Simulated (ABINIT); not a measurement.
# Infrared lines of KBr

KBr, cubic, space group Fm3̄m (No. 225), a = 6.370 Å. Zone-centre modes computed with LDA in ABINIT (a plane-wave cutoff of 871 eV and 6 × 6 × 6 k-points), at the computed lattice constants. Each line is drawn with a width of 4 cm⁻¹, chosen for the plot; the lines are those of transverse modes, and the longitudinal ones of polar modes lie higher.

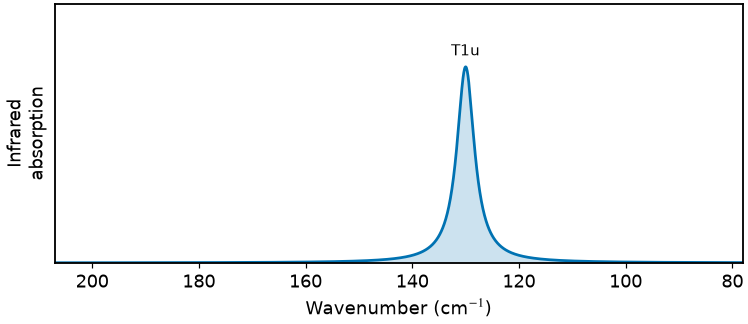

With two atoms in the primitive cell there are 3 optical modes. The two transverse ones lie at 130.0 cm⁻¹; the longitudinal one is lifted by its electric field. The vibrations raise the dielectric constant from 2.76 (electrons alone) to 4.85. By the Lyddane–Sachs–Teller relation the longitudinal partner of the single infrared mode then lies at 172 cm⁻¹.

Cost of the run (ABINIT, zone-centre analysis, LDA, KBr, 2 atoms, k-mesh 6×6×6, cutoff 32 Ha): 0.51 s of wall time on 1 thread of Arm Neoverse V2, shared host. The earlier runs whose files it reads are not counted.
